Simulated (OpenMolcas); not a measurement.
# Nb²⁺ among point charges: CASSCF levels and susceptibility

How does a field of 6 point charges split the states of Nb²⁺, and what χT follows?

Method: state-averaged CASSCF, spin-orbit coupling by RASSI with atomic mean-field integrals. Code: OpenMolcas 26.06.

1 further run of the same task is left out (it didn't finish).

**1. Starting point**

```
Species                           : Nb²⁺ (niobium, Z = 41, 39 electrons)
Basis                             : ANO-RCC-VDZP [6s5p3d1f], 43 functions
Scalar Hamiltonian                : DKH2, point nucleus
Inactive shells                   : 1s 2s 2p 3s 3p 3d 4s 4p
Active space                      : 3 electrons in 5 orbitals (4d)
Some configurations of this space : 4d3
Orbitals                          : optimised for each spin and parity, averaged over all roots
```

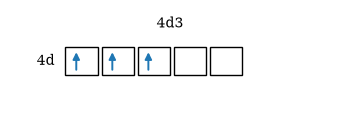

Occupation of the outer shells (arrows by Hund's rule).

The ion sits among 6 point charges of -1.5 e arranged as a tetragonal octahedron (D4h), 2.01 Å from the ion, with the axial distance 2.151 Å. The active orbitals were held to one l.

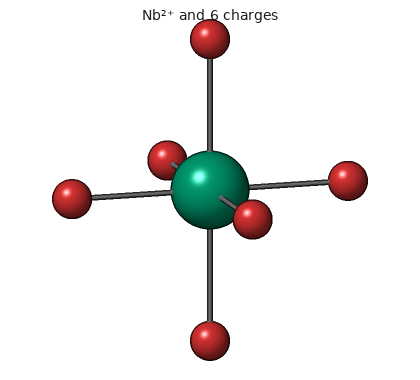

The ion and the point charges (red).

Each step is its own input file, run in one work folder so that later steps find the files of earlier ones. Labels, J, g values, rates, χT and fits are worked out afterwards by a script from the matrices that RASSI stores. The input lists half of the charges; inversion (Group=XYZ) makes the rest.

**2. Basis and integrals**

Contents of a.inp:

```
&GATEWAY
Coord
1

Nb 0.0 0.0 0.0
Basis=ANO-RCC-VDZP
Group=XYZ
NoMove
AngMom=0.0 0.0 0.0
AMFI
XField
3 Angstrom 0
2.010000 0.000000 0.000000 -1.500000
0.000000 2.010000 0.000000 -1.500000
0.000000 0.000000 2.150700 -1.500000
&SEWARD
```

On the command line:

```
OMP_NUM_THREADS=1 MOLCAS_MEM=1689 MOLCAS_PROJECT=a pymolcas a.inp > a.log
```

Standard output:

```text
Basis set label: NB.ANO-RCC...6S5P3D1F.

      Electronic valence basis set:
      ------------------
      Associated Effective Charge  41.000000 au
      Associated Actual Charge     41.000000 au
      Nuclear Model: Point charge

      Shell  nPrim  nBasis  Cartesian Spherical Contaminant
         s      21       6        X
         p      18       5        X
         d      13       3                 X
         f       6       1                 X
                  Relativistic Douglas-Kroll-Hess integrals:
                    - DKH order of Hamiltonian: 2
                    - DKH order of Properties : 0
                  Atomic mean-field integrals
```

**3. Reference wave functions, quartets of even parity, 10 roots**

Contents of a.inp:

```
&RASSCF
FileOrb=start.orb
Symmetry=1
Spin=4
nActEl=3 0 0
Inactive=9 9
Ras2=5 0
CIRoot=10 10 1
SDav=10
CIMx=300
Iter=120 100
PrWF=0.3
OrbListing=Nothing
MaxOrb=0
SupSym
1
15 4 5 6 7 8 10 11 12 13 14 17 18 19 20 21
0
>>> COPY $Project.JobIph JOB001
```

start.orb holds the contracted functions of the basis, ordered by shell, or the orbitals of the step before.

Standard output:

```text
Wave function specifications:
      -----------------------------

      Number of closed shell electrons          36
      Number of electrons in active shells       3
      Max number of holes in RAS1 space          0
      Max nr of electrons in RAS3 space          0
      Number of inactive orbitals               18
      Number of active orbitals                  5
      Number of secondary orbitals              20
      Spin quantum number                      1.5
      State symmetry                             1
Orbital specifications:
      -----------------------

      Symmetry species                           1   2
                                                ag  au
      Frozen orbitals                            0   0
      Inactive orbitals                          9   9
      Active orbitals                            5   0
      RAS1 orbitals                              0   0
      RAS2 orbitals                              5   0
      RAS3 orbitals                              0   0
      Secondary orbitals                         7  13
      Deleted orbitals                           0   0
      Number of basis functions                 21  22
      Number of CSFs                            10
      Number of root(s) required                10
      Iter CI   SX   CI       RASSCF       Energy    max ROT     max BLB   max BLB  Level Ln srch  Step   QN
          iter iter root      energy       change     param      element    value   shift minimum  type update
 Nr of preliminary CI iterations:   1
      Total energies have been shifted. Add                -3000.00 au
        1   1    6    0  -820.73639520    0.00E+00   1.52E-01*   7  13 2 -9.08E-02*  0.17   0.00    SX    NO
        2   1    6    0  -820.76313823   -2.67E-02*  4.53E-02    9  15 2  2.99E-02*  0.19   0.00    SX    NO
        3   1    6    0  -820.76636525   -3.23E-03*  1.85E-02    7  13 2 -9.80E-03*  0.17   0.00    SX    NO
        4   1    5    0  -820.76673389   -3.69E-04*  5.49E-03    9  15 2  2.49E-03*  0.17   0.00    SX    NO
        5   1    5    0  -820.76677524   -4.14E-05*  2.38E-03    7  13 2 -1.27E-03*  0.17   1.10    QN   YES
        6   1    4    0  -820.76678052   -5.28E-06*  9.34E-05    9  15 2 -1.31E-04*  0.17   1.04    QN   YES
        7   1    3    0  -820.76678054   -2.18E-08*  2.44E-05    9  15 2 -1.91E-05   0.17   1.17    QN   YES
        8   1    3    0  -820.76678054   -1.06E-09   4.54E-06   14  21 1 -1.48E-06   0.17   1.09    QN   YES
      Convergence after  8 iterations
        9   1    3    0  -820.76678054   -1.55E-11   4.54E-06    9  19 2  5.45E-07   0.17   1.09    QN   YES
      Natural orbitals and occupation numbers for root  1
      sym 1:   1.000000   1.000000  -0.000000   1.000000  -0.000000
      Natural orbitals and occupation numbers for root  2
      sym 1:   0.990874   1.000000   0.990874   0.009126   0.009126
      Natural orbitals and occupation numbers for root  3
      sym 1:   1.000000   0.009126   0.990874   0.990874   0.009126
::    RASSCF root number  1 Total energy:  -3820.86913750
::    RASSCF root number  2 Total energy:  -3820.80138676
::    RASSCF root number  3 Total energy:  -3820.80138676
::    RASSCF root number  4 Total energy:  -3820.79226133
::    RASSCF root number  5 Total energy:  -3820.78281720
::    RASSCF root number  6 Total energy:  -3820.75688465
::    RASSCF root number  7 Total energy:  -3820.75688465
::    RASSCF root number  8 Total energy:  -3820.70479585
::    RASSCF root number  9 Total energy:  -3820.70479585
::    RASSCF root number 10 Total energy:  -3820.69745487
```

**4. Reference wave functions, doublets of even parity, 40 roots**

Contents of a.inp:

```
&RASSCF
FileOrb=start.orb
Symmetry=1
Spin=2
nActEl=3 0 0
Inactive=9 9
Ras2=5 0
CIRoot=40 40 1
SDav=40
CIMx=300
Iter=120 100
PrWF=0.3
OrbListing=Nothing
MaxOrb=0
SupSym
1
15 4 5 6 7 8 10 11 12 13 14 17 18 19 20 21
0
>>> COPY $Project.JobIph JOB002
```

Standard output:

```text
Wave function specifications:
      -----------------------------

      Number of closed shell electrons          36
      Number of electrons in active shells       3
      Max number of holes in RAS1 space          0
      Max nr of electrons in RAS3 space          0
      Number of inactive orbitals               18
      Number of active orbitals                  5
      Number of secondary orbitals              20
      Spin quantum number                      0.5
      State symmetry                             1
Orbital specifications:
      -----------------------

      Symmetry species                           1   2
                                                ag  au
      Frozen orbitals                            0   0
      Inactive orbitals                          9   9
      Active orbitals                            5   0
      RAS1 orbitals                              0   0
      RAS2 orbitals                              5   0
      RAS3 orbitals                              0   0
      Secondary orbitals                         7  13
      Deleted orbitals                           0   0
      Number of basis functions                 21  22
      Number of CSFs                            40
      Number of root(s) required                40
      Iter CI   SX   CI       RASSCF       Energy    max ROT     max BLB   max BLB  Level Ln srch  Step   QN
          iter iter root      energy       change     param      element    value   shift minimum  type update
 Nr of preliminary CI iterations:   1
      Total energies have been shifted. Add                -3000.00 au
        1   1    4    0  -820.70002657    0.00E+00  -2.09E-02   12  19 1 -8.11E-03*  0.14   0.00    SX    NO
        2   1    6    0  -820.70062473   -5.98E-04*  3.93E-03    7  15 2 -8.82E-03*  0.13   0.00    SX    NO
        3   1    5    0  -820.70068240   -5.77E-05*  2.19E-03    8  14 2  1.37E-03*  0.13   0.00    SX    NO
        4   1    5    0  -820.70068962   -7.22E-06*  7.47E-04    7  15 2 -1.10E-03*  0.13   0.00    SX    NO
        5   1    5    0  -820.70069065   -1.03E-06*  2.37E-04    9  13 2  3.10E-04*  0.13   0.73    QN   YES
        6   1    4    0  -820.70069084   -1.88E-07*  3.29E-05    7  12 2  1.79E-05   0.13   1.03    QN   YES
        7   1    3    0  -820.70069084   -1.68E-09   8.44E-06    7  15 2 -5.55E-06   0.13   1.24    QN   YES
      Convergence after  7 iterations
        8   1    3    0  -820.70069084   -7.69E-11   8.44E-06    7  12 2  1.03E-07   0.13   1.24    QN   YES
      Natural orbitals and occupation numbers for root  1
      sym 1:   0.998846   0.967798   0.002865   0.998846   0.031644
      Natural orbitals and occupation numbers for root  2
      sym 1:   0.987267   0.442561   0.002655   1.549826   0.017691
      Natural orbitals and occupation numbers for root  3
      sym 1:   1.549826   0.442561   0.017691   0.987267   0.002655
::    RASSCF root number  1 Total energy:  -3820.81774703
::    RASSCF root number  2 Total energy:  -3820.81763354
::    RASSCF root number  3 Total energy:  -3820.81763354
::    RASSCF root number  4 Total energy:  -3820.81697775
::    RASSCF root number  5 Total energy:  -3820.81491598
::    RASSCF root number  6 Total energy:  -3820.79209727
::    RASSCF root number  7 Total energy:  -3820.78815571
::    RASSCF root number  8 Total energy:  -3820.78815571
::    RASSCF root number  9 Total energy:  -3820.75560226
::    RASSCF root number 10 Total energy:  -3820.75024215
::    RASSCF root number 11 Total energy:  -3820.75024215
::    RASSCF root number 12 Total energy:  -3820.74555818
::    RASSCF root number 13 Total energy:  -3820.74534009
::    RASSCF root number 14 Total energy:  -3820.74149449
::    RASSCF root number 15 Total energy:  -3820.74149449
::    RASSCF root number 16 Total energy:  -3820.74098497
::    RASSCF root number 17 Total energy:  -3820.73547857
::    RASSCF root number 18 Total energy:  -3820.72973700
::    RASSCF root number 19 Total energy:  -3820.71505922
::    RASSCF root number 20 Total energy:  -3820.71124931
::    RASSCF root number 21 Total energy:  -3820.71124931
::    RASSCF root number 22 Total energy:  -3820.69681810
::    RASSCF root number 23 Total energy:  -3820.69353979
::    RASSCF root number 24 Total energy:  -3820.69353979
::    RASSCF root number 25 Total energy:  -3820.67516625
::    RASSCF root number 26 Total energy:  -3820.66526172
::    RASSCF root number 27 Total energy:  -3820.66526172
::    RASSCF root number 28 Total energy:  -3820.66141248
::    RASSCF root number 29 Total energy:  -3820.65455660
::    RASSCF root number 30 Total energy:  -3820.64874430
```

(Part 1 of 2 ends here.)

The OpenMolcas run behind this needed 8.7 s on one thread (processor not recorded).
